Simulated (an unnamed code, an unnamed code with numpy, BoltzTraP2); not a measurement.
## CsH: Seebeck coefficient, 300 K against p-type doping, fitted and tested on a withheld row

The database entry behind the starting cell differs from later determinations by our own check (0.1 to 0.3 % short, probably kX units), so it need not match the best structure at ambient conditions.

System: CsH, 1 Cs and 1 H in the cell, space group Fm-3m. Cell as run: a = 4.509, b = 4.509, c = 4.509 Å, angles 60.0, 60.0, 60.0°, 2 atoms. From the study “Band extrema and thermoelectric coefficients of CsH”.

Method: DFT PBEsol, scalar-relativistic, plane waves, PAW (unnamed code). Settings shared by all rows: cutoff 420 eV, Gaussian occupations. Semilocal functionals usually give gaps that are too small, and light masses that are too light along with them. Spin–orbit coupling is left out, which can shift and split bands of the heavier elements.

Boltzmann transport in rigid bands with a constant relaxation time, without phonon drag. Mean of the diagonal.

Computed values, one withheld:

```
p-type doping (cm⁻³)  Seebeck coefficient, 300 K (μV/K)
            1.000e17                              770.8
            1.000e18                                  ?
            3.000e18                              478.1
            1.000e19                              375.3
            3.000e19                              283.2
            1.000e20                              188.1
            3.000e20                              114.4
            1.000e21                               59.3
```

**Question.** What Seebeck coefficient, 300 K should the row at p-type doping = 1.000e18 cm⁻³ hold? Fit a suitable law to the other rows.

**Law.** For a non-degenerate semiconductor the Seebeck coefficient moves by (k/e) ln 10 = 198 μV/K for each decade of carriers, a straight line in log10 n. Only rows with |S| over 200 μV/K (a picked bound, near the onset of degeneracy) and past any maximum of |S| are used. In symbols, S = c0 + c1 log10 n, with Seebeck coefficient, 300 K in μV/K.

**Fit.** Least squares on 4 rows: the means are 18.4885 for log10 n and 476.85 for the value; the sums about the means are Sxx = 3.45453 and Sxy = -680.925. So c1 = Sxy/Sxx = -197.111 and c0 = 476.85 − c1 × 18.4885 = 4121.13.

| p-type doping (cm⁻³) | log10 n | computed | fit | computed − fit |
| --- | --- | --- | --- | --- |
| 1.000e17 | 17 | 770.8 | 770.24 | 0.56 |
| 3.000e18 | 18.477 | 478.1 | 479.11 | -1.01 |
| 1.000e19 | 19 | 375.3 | 376.02 | -0.72 |
| 3.000e19 | 19.477 | 283.2 | 282.00 | 1.20 |

The slope is -197 μV/K a decade, 99 % of the non-degenerate 198.

**Prediction.** At p-type doping = 1.000e18 cm⁻³, log10 n = 18, so the law predicts 573.13 μV/K. The computed value is 572.5 μV/K, 0.63 below the prediction (0.1 % of it). The row lies between fitted rows, so this is an interpolation. The miss is smaller than the rms residual of the fit, 0.91.

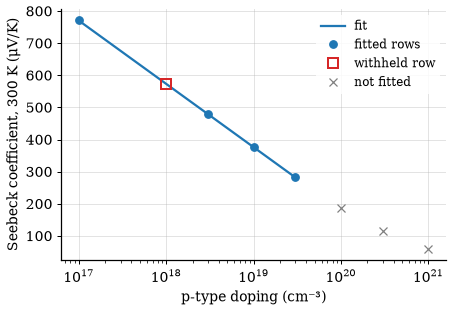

The rows, the fitted law and the withheld row.

Measured cost of this study's runs, whether or not they are used above (unnamed code, PBEsol, CsH, 2 atoms, cutoff 420 eV), all on 2 threads of Intel Xeon Platinum 8375C at 2.90GHz (Ice Lake), shared host:

| run | k-mesh | dense mesh | wall time |
| --- | --- | --- | --- |
| SCF | 6×6×6 | – | 0.52 s |
| SCF | 8×8×8 | – | 0.79 s |
| SCF, dense-mesh levels and bands, from a saved state | 8×8×8 | 18×18×18 | 2.4 s |
| SCF and states at listed k-points, from a saved state | 8×8×8 | – | 1.9 s |

[Launcher and loader lines and one remark on files are left out of these logs.]

[Logs are printed without paths, hosts, clocks, repeated set-up lines and the standing remarks that a program may print on its own settings, such as how far it seeks lower states.]

[Hosts, paths, dates, database ids (printed as entryN), source tags and the programs' standing remarks are cut or masked in the printed files.]
